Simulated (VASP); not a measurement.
# Electron bands of Bi₂S₂O, by element

Bi₂S₂O (space group P4/nmm, No. 129), a = 3.954 Å and c = 14.051 Å. A PBEsol calculation with spin–orbit coupling by VASP (5 × 5 × 2 k-points). The size of the dots shows how much of each state lies on each element, as shares of the weight projected on atoms.

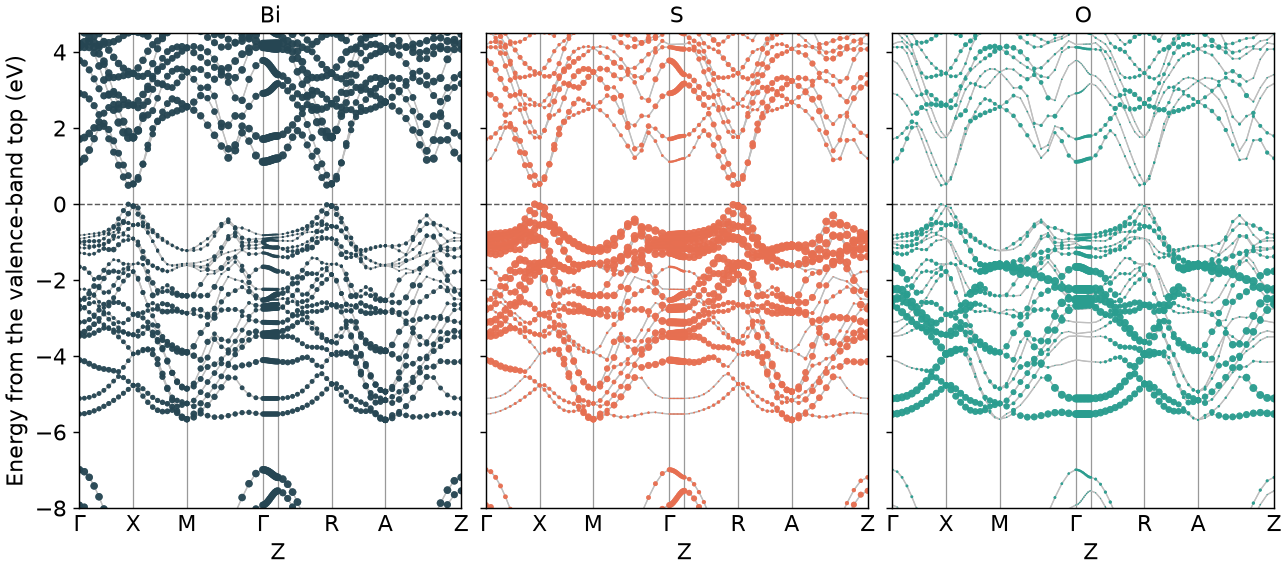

At the valence-band top, between X and Γ (about 9 % of the way from X), 64 % of the weight lies on S, 30 % on Bi and 6 % on O. At the conduction-band bottom, between X and Γ (about 9 % of the way from X), 59 % of the weight lies on Bi, 34 % on S and 7 % on O. Both band edges lie between X and Γ (about 9 % of the way from X) on this path. The smallest gap on the path, 0.50 eV, is a vertical one to within 0.01 eV. Another maximum, between R and Z (about 9 % of the way from R), lies only 15 meV lower. Another minimum, between R and Z (about 9 % of the way from R), lies only 5 meV higher. Gaps from PBEsol tend to fall short of measured ones, often by a third or more.

The run (VASP, SCF and bands, PBEsol, spin-orbit, Bi2S2O, 10 atoms, k-mesh 5×5×2, cutoff 520 eV) took 7.3 min on 8 MPI ranks of Intel Xeon 6975P-C (Granite Rapids), shared host.
